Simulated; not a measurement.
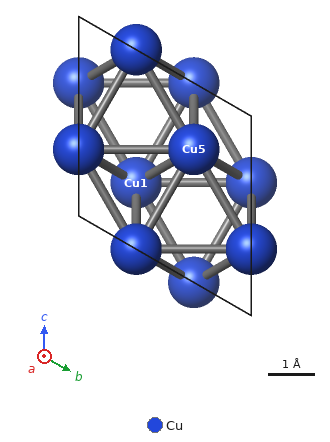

The starting structure (ball-and-stick view of the cell of the calculation, along the a axis; atoms are numbered from 1 in the order of the input). An atom can appear more than once, as a periodic image. Near neighbours in the periodic cell (some may lie outside the picture): Cu has 12 Cu at 2.52 Å.

# Geometry relaxation of Cu (part 1 of 2)

The run: geometry relaxation of Cu (P6₃/mmc, 6 atoms in the cell). Method and program: DFT PBEsol, scalar-relativistic, plane waves, PAW, no spin polarisation.

The structure derives from a Materials Project entry. It belongs to a series of runs on one base structure; here: 0 of 6 Cu sites taken by Ag, cell and atoms relaxed. Figures and captions count atoms from 1; the log counts them from 0 in places.

The input:
```yaml
crystal:
  lattice:
    - [0.0, 0.0, 4.1165232699]
    - [3.7808865405, 2.1828958619, 0.0]
    - [-3.7808865405, 2.1828958619, 0.0]
  atoms:
    - { symbol: Cu, position: [0.25, 0.3333333333, 0.3333333333] }
    - { symbol: Cu, position: [0.25, 0.6666666667, 1.0] }
    - { symbol: Cu, position: [0.25, 0.0, 0.6666666667] }
    - { symbol: Cu, position: [0.75, 0.3333333333, 1.0] }
    - { symbol: Cu, position: [0.75, 0.6666666667, 0.6666666667] }
    - { symbol: Cu, position: [0.75, 0.0, 0.3333333333] }
basis:
  ecutwfc: 420
kpoints:
  mp_grid: { grid: [8, 12, 12] }
hamiltonian:
  xc: pbesol
scf:
  occupations: { method: gaussian, width: 0.1 }
output:
  forces: true
  stress: true
  eigenvalues: true
relax:
  adjacent_minimum: "off"
  f_tol: 0.015
  max_steps: 60
  cell: { stress_tol: 0.15 }
```

Hardware: 1 thread of Arm Neoverse V2, 24 GiB of memory available, shared host.

Launch command:
```bash
dft run input.yaml --threads 1 --pin off --max-ram 2560MiB --backend cpu --events-out ev --progress --plain --runs-dir out
```

The program's output:
```
Engine: dft, aarch64-unknown-linux-gnu
Pseudopotentials: kind: paw
Pseudopotential: Cu, paw, valence charge 19, recommended cutoff 420 eV (normal), Cu.paw
Functional definition: PBEsol
  exchange = pbesol_x
  correlation = pbesol_c
Crystal: 6 atoms, lattice volume = 67.950 Å³
Basis set: ecut = 420 eV, 1327 PW (Γ), exchange–correlation on 60×60×60 points (8 copies of the dense FFT grid, shifted against one another)
Bands: 69, of which v1, the nominal top of the filled ones, is band 57 counted from 1 (56 counted from 0)
Symmetry: 72 space group operations
Space group: P63/mmc (ITA 194), of the structure as read, at distance tolerance 4.1e-5 Å
k-points: 95 of 1152
Non-local potential: Cu, projectors of the file, l = 0: 3, l = 1: 2, l = 2: 3, l = 3: 1
PAW form: soft (Blöchl's): semilocal exchange-correlation on the pseudo side does not see the compensation charge
PAW frozen core: Cu, regenerated for the run's functional, and the local potential with it (the file was generated under x = pbe(κ = 0.804, μ = 0.2195149727645171), c = pbe(β = 0.06672455060314922))
PAW one-centre angular grid: Cu, 590 points (default); XC on 64 Gauss nodes
Initial density: superposition of atomic densities (neutral atoms: chi_scale 0, normalization atom), corrected by the library's trained network
Initial wavefunctions: pseudopotential atomic-orbital guess
Functional: x = pbesol(κ = 0.804, μ = 0.12345679012345678), c = pbesol(β = 0.046)
SCF iter   1: F=—  HF=-39532.630284 eV  |F-HF|=—  |Δ(HF+E_count)|=         —  Δρ=2.18e-2  dr2=1.66e-1  ethr=1.77e-3  ⟨swp⟩=5.0  Hψ=20431  notcnv=0  defer=194
preconditioner: auto → Kerker (q_TF=auto, 2.974 Å⁻¹)  [metal: Δε(μ)=0.014 eV  Ē_g=10.639 eV  σ=0.100 eV  W_gap=0.08  n_scr=26 (ndim 8)  ℏωp=36.6 eV  f_vac=0.000  D(μ)=1.81/eV (n_scr^D=8)]
SCF iter   2: F=—  HF=-39532.594319 eV  |F-HF|=—  |Δ(HF+E_count)|=   3.60e-2  Δρ=2.65e-3  dr2=2.92e-3  ethr=1.46e-4  ⟨swp⟩=2.0  Hψ=10874  notcnv=0  defer=539
SCF iter   3: F=—  HF=-39532.592859 eV  |F-HF|=—  |Δ(HF+E_count)|=   1.46e-3  Δρ=2.46e-3  dr2=2.64e-3  ethr=2.56e-6  ⟨swp⟩=2.5  Hψ=10950  notcnv=0  defer=539
SCF iter   4: F=—  HF=-39532.591894 eV  |F-HF|=—  |Δ(HF+E_count)|=   9.65e-4  Δρ=2.38e-4  dr2=1.31e-5  ethr=2.32e-6  ⟨swp⟩=2.3  Hψ=8209  notcnv=0  defer=539
SCF iter   5: F=—  HF=-39532.591967 eV  |F-HF|=—  |Δ(HF+E_count)|=   7.29e-5  Δρ=4.95e-5  dr2=9.87e-7  ethr=1.15e-8  ⟨swp⟩=2.0  Hψ=11434  notcnv=0  defer=539
SCF iter   6: F=-39532.591945 eV  HF=-39532.591945 eV  |F-HF|=7.05e-9  |Δ(HF+E_count)|=   2.17e-5  Δρ=1.07e-5  dr2=4.86e-8  ethr=8.77e-11  ⟨swp⟩=8.1  Hψ=31068  notcnv=0
SCF 1 converged in 6 iterations: F = -39532.591945 eV  dr2 = 4.86e-8
  greatest PAW one-centre occupation: 1.000 electrons in one spin orbital (limit 2), on the Cu atom at site 5 (counted from 0), in its partial waves of l = 0
relax step   1: F+E_penalty+E_count = -39532.59194510 eV  Δ(F+E_penalty+E_count) = +0.000e0 eV  max|allowed force component| = 3.547e-17 eV/Å  Δτ_max = 0.0000 Å  P = -0.017 GPa  Ω = 67.950 Å³  (6 SCF iters, dr2 threshold 1.00e-7 eV, accepted)
Crystal: 6 atoms, lattice volume = 67.946 Å³
Initial density: handed on by an earlier stage of this run
Initial wavefunctions: those handed on with the density
iter 1 solved again at ethr=9.14e-9 eV; its pass at ethr=3.10e-3 eV (dr2=1.04e-5 eV) is discarded
SCF iter   1: F=—  HF=-39532.592726 eV  |F-HF|=—  |Δ(HF+E_count)|=         —  Δρ=1.49e-4  dr2=4.46e-6  ethr=9.14e-9  ⟨swp⟩=3.0  Hψ=29177  notcnv=0
preconditioner: auto → Kerker (q_TF=auto, 2.974 Å⁻¹)  [metal: Δε(μ)=0.033 eV  Ē_g=10.720 eV  σ=0.100 eV  W_gap=0.18  n_scr=26 (ndim 8)  ℏωp=36.6 eV  f_vac=0.000  D(μ)=1.57/eV (n_scr^D=8)]
SCF iter   2: F=—  HF=-39532.592703 eV  |F-HF|=—  |Δ(HF+E_count)|=   2.25e-5  Δρ=8.20e-5  dr2=1.64e-6  ethr=3.92e-9  ⟨swp⟩=1.0  Hψ=6555  notcnv=0
iter 3 did not close the SCF: its close was put off for the readings that it lacked (scf_convergence_deferred on its scf_iter line)
SCF iter   3: F=-39532.592703 eV  HF=-39532.592703 eV  |F-HF|=6.71e-8  |Δ(HF+E_count)|=   2.52e-7  Δρ=1.48e-5  dr2=1.24e-7  ethr=1.44e-9  ⟨swp⟩=1.0  Hψ=6555  notcnv=0
iter 4 did not close the SCF: its close was put off for the readings that it lacked (scf_convergence_deferred on its scf_iter line)
SCF iter   4: F=-39532.592703 eV  HF=-39532.592703 eV  |F-HF|=4.62e-8  |Δ(HF+E_count)|=   1.21e-8  Δρ=1.04e-5  dr2=4.25e-8  ethr=1.09e-10  ⟨swp⟩=2.0  Hψ=9547  notcnv=0
iter 5 did not close the SCF: its close was put off for the readings that it lacked (scf_convergence_deferred on its scf_iter line)
SCF iter   5: F=-39532.592703 eV  HF=-39532.592703 eV  |F-HF|=2.76e-10  |Δ(HF+E_count)|=   1.27e-8  Δρ=1.12e-6  dr2=6.11e-10  ethr=3.72e-11  ⟨swp⟩=2.0  Hψ=9471  notcnv=0
SCF iter   6: F=-39532.592703 eV  HF=-39532.592703 eV  |F-HF|=2.18e-11  |Δ(HF+E_count)|=  3.64e-11  Δρ=2.42e-7  dr2=1.77e-11  ethr=1.00e-12  ⟨swp⟩=1.1  Hψ=16630  notcnv=0
SCF 2 converged in 6 iterations: F = -39532.592703 eV  dr2 = 1.77e-11
relax step   2: F+E_penalty+E_count = -39532.59270293 eV  Δ(F+E_penalty+E_count) = -7.578e-4 eV  max|allowed force component| = 1.105e-16 eV/Å  Δτ_max = 0.0000 Å  P = -0.010 GPa  Ω = 67.946 Å³  energy of the carried Pulay correction = +2.806e-6 eV  (6 SCF iters, dr2 threshold 6.00e-7 eV, accepted)
Crystal: 6 atoms, lattice volume = 67.941 Å³
Basis set: ecut = 420 eV, 1303 PW (Γ), exchange–correlation on 60×60×60 points (8 copies of the dense FFT grid, shifted against one another)
iter 1 solved again at ethr=2.86e-8 eV; its pass at ethr=3.10e-3 eV (dr2=3.27e-5 eV) is discarded
SCF iter   1: F=—  HF=-39532.593256 eV  |F-HF|=—  |Δ(HF+E_count)|=         —  Δρ=2.67e-4  dr2=1.45e-5  ethr=2.86e-8  ⟨swp⟩=3.0  Hψ=29823  notcnv=0
preconditioner: auto → Kerker (q_TF=auto, 2.974 Å⁻¹)  [metal: Δε(μ)=0.037 eV  Ē_g=10.722 eV  σ=0.100 eV  W_gap=0.21  n_scr=26 (ndim 8)  ℏωp=36.6 eV  f_vac=0.000  D(μ)=1.55/eV (n_scr^D=8)]
SCF iter   2: F=—  HF=-39532.593232 eV  |F-HF|=—  |Δ(HF+E_count)|=   2.40e-5  Δρ=1.47e-4  dr2=5.46e-6  ethr=1.27e-8  ⟨swp⟩=1.0  Hψ=6555  notcnv=0
iter 3 did not close the SCF: its close was put off for the readings that it lacked (scf_convergence_deferred on its scf_iter line)
SCF iter   3: F=-39532.593231 eV  HF=-39532.593232 eV  |F-HF|=2.92e-7  |Δ(HF+E_count)|=   8.19e-7  Δρ=2.95e-5  dr2=4.69e-7  ethr=4.79e-9  ⟨swp⟩=1.0  Hψ=6559  notcnv=0
iter 4 did not close the SCF: its close was put off for the readings that it lacked (scf_convergence_deferred on its scf_iter line)
SCF iter   4: F=-39532.593231 eV  HF=-39532.593232 eV  |F-HF|=1.28e-7  |Δ(HF+E_count)|=   7.35e-8  Δρ=1.71e-5  dr2=1.28e-7  ethr=4.11e-10  ⟨swp⟩=2.0  Hψ=9510  notcnv=0
iter 5 did not close the SCF: its close was put off for the readings that it lacked (scf_convergence_deferred on its scf_iter line)
SCF iter   5: F=-39532.593232 eV  HF=-39532.593232 eV  |F-HF|=2.91e-11  |Δ(HF+E_count)|=   4.10e-8  Δρ=1.99e-6  dr2=1.56e-9  ethr=1.12e-10  ⟨swp⟩=2.0  Hψ=9499  notcnv=0
SCF iter   6: F=-39532.593232 eV  HF=-39532.593232 eV  |F-HF|=7.28e-12  |Δ(HF+E_count)|=  4.87e-10  Δρ=4.12e-7  dr2=4.31e-11  ethr=1.37e-12  ⟨swp⟩=1.2  Hψ=16698  notcnv=0
SCF 3 converged in 6 iterations: F = -39532.593232 eV  dr2 = 4.31e-11
relax step   3: F+E_penalty+E_count = -39532.59323155 eV  Δ(F+E_penalty+E_count) = -5.286e-4 eV  max|allowed force component| = 1.357e-16 eV/Å  Δτ_max = 0.0000 Å  P = +0.006 GPa  Ω = 67.941 Å³  energy of the carried Pulay correction = +7.256e-6 eV  (6 SCF iters, dr2 threshold 6.00e-7 eV, accepted)
Initial wavefunctions: pseudopotential atomic-orbital guess (no wavefunctions were taken with the density)
iter 1 solved again at ethr=1.43e-9 eV; its pass at ethr=3.10e-3 eV (dr2=1.63e-6 eV) is discarded
SCF iter   1: F=—  HF=-39532.593234 eV  |F-HF|=—  |Δ(HF+E_count)|=         —  Δρ=2.37e-4  dr2=7.94e-7  ethr=1.43e-9  ⟨swp⟩=4.1  Hψ=42676  notcnv=0
preconditioner: auto → Kerker (q_TF=auto, 2.974 Å⁻¹)  [metal: Δε(μ)=0.038 eV  Ē_g=10.722 eV  σ=0.100 eV  W_gap=0.21  n_scr=26 (ndim 8)  ℏωp=36.6 eV  f_vac=0.000  D(μ)=1.55/eV (n_scr^D=8)]
SCF iter   2: F=—  HF=-39532.593217 eV  |F-HF|=—  |Δ(HF+E_count)|=   1.62e-5  Δρ=1.21e-4  dr2=2.07e-7  ethr=6.96e-10  ⟨swp⟩=1.0  Hψ=6555  notcnv=0
SCF iter   3: F=—  HF=-39532.593220 eV  |F-HF|=—  |Δ(HF+E_count)|=   2.18e-6  Δρ=1.96e-6  dr2=1.23e-9  ethr=1.82e-10  ⟨swp⟩=1.0  Hψ=6555  notcnv=0
iter 4 did not close the SCF: its close was put off for the readings that it lacked (scf_convergence_deferred on its scf_iter line)
SCF iter   4: F=-39532.593220 eV  HF=-39532.593220 eV  |F-HF|=2.18e-11  |Δ(HF+E_count)|=  4.87e-10  Δρ=3.06e-7  dr2=1.61e-11  ethr=1.08e-12  ⟨swp⟩=2.0  Hψ=9674  notcnv=0
iter 5 did not close the SCF: its close was put off for the readings that it lacked (scf_convergence_deferred on its scf_iter line)
SCF iter   5: F=-39532.593220 eV  HF=-39532.593220 eV  |F-HF|=7.28e-12  |Δ(HF+E_count)|=  2.18e-11  Δρ=1.22e-7  dr2=3.87e-12  ethr=1.00e-12  ⟨swp⟩=1.0  Hψ=6555  notcnv=0
iter 6 did not close the SCF: its close was put off for the readings that it lacked (scf_convergence_deferred on its scf_iter line)
SCF iter   6: F=-39532.593220 eV  HF=-39532.593220 eV  |F-HF|=1.46e-11  |Δ(HF+E_count)|=    0.00e0  Δρ=3.51e-8  dr2=5.86e-13  ethr=1.00e-12  ⟨swp⟩=1.0  Hψ=6555  notcnv=0
iter 7 did not close the SCF: its close was put off for the readings that it lacked (scf_convergence_deferred on its scf_iter line)
SCF iter   7: F=-39532.593220 eV  HF=-39532.593220 eV  |F-HF|=7.28e-12  |Δ(HF+E_count)|=    0.00e0  Δρ=5.98e-9  dr2=2.17e-14  ethr=1.00e-12  ⟨swp⟩=1.0  Hψ=6555  notcnv=0
SCF iter   8: F=-39532.593220 eV  HF=-39532.593220 eV  |F-HF|=7.28e-12  |Δ(HF+E_count)|=    0.00e0  Δρ=2.39e-9  dr2=2.90e-15  ethr=1.00e-12  ⟨swp⟩=1.2  Hψ=13652  notcnv=0
SCF 4 converged in 8 iterations: F = -39532.593220 eV  dr2 = 2.90e-15
relax step   4: F+E_penalty+E_count = -39532.59321961 eV  Δ(F+E_penalty+E_count) = +1.194e-5 eV  max|allowed force component| = 1.213e-16 eV/Å  Δτ_max = 0.0000 Å  P = +0.007 GPa  Ω = 67.941 Å³  stress off target by 1.17e-2 GPa  SCF on the basis re-selected at this cell (its energy is not comparable with the rows above)  (8 SCF iters)
```

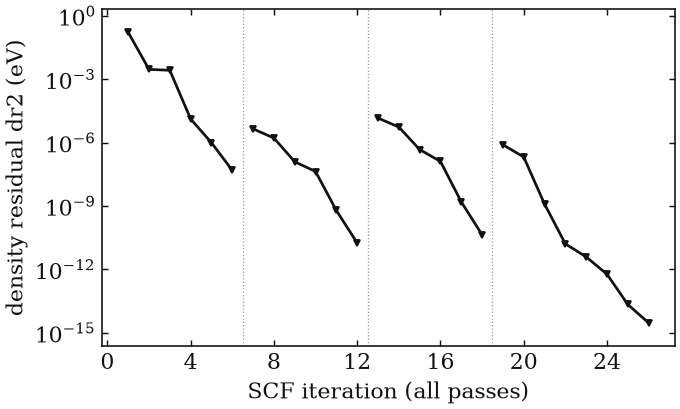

Convergence of the self-consistent field: density residual dr2 against the SCF iteration. The dotted lines part the SCF passes of the relaxation: geometry steps, rejected trials and re-solves on a re-selected basis. The passes take 6, 6, 6 and 8 iterations.

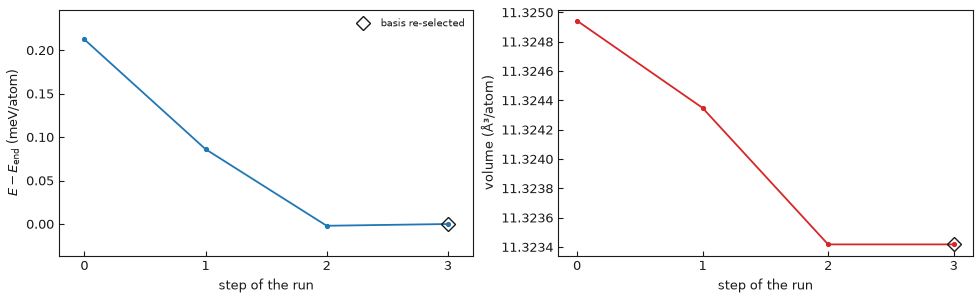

Progress of the relaxation, step by step (the first geometry is step 0 here and step 1 in the log). No atom moves by more than 0.005 Å relative to the cell. Among the contacts that change: Cu1–Cu2 2.521 → 2.515 Å, Cu1–Cu4 2.521 → 2.526 Å. The space group stays P6_3/mmc (No. 194). The energy falls by 0.2 meV per atom in 2 geometry steps. All forces vanish by symmetry, so only the cell relaxes. The pressure goes from −0.02 to 0.01 GPa. A last SCF at the same geometry on a re-selected plane-wave basis shifts the energy by +0.0 meV per atom. (Atoms are counted from 1 in the order of the input.)

Timing: the PBEsol cell relaxation behind this (6 atoms in its input) needed 80 s (wall time) on one thread of Arm Neoverse V2. The machine was shared, so the time is rough. The program was a development build.
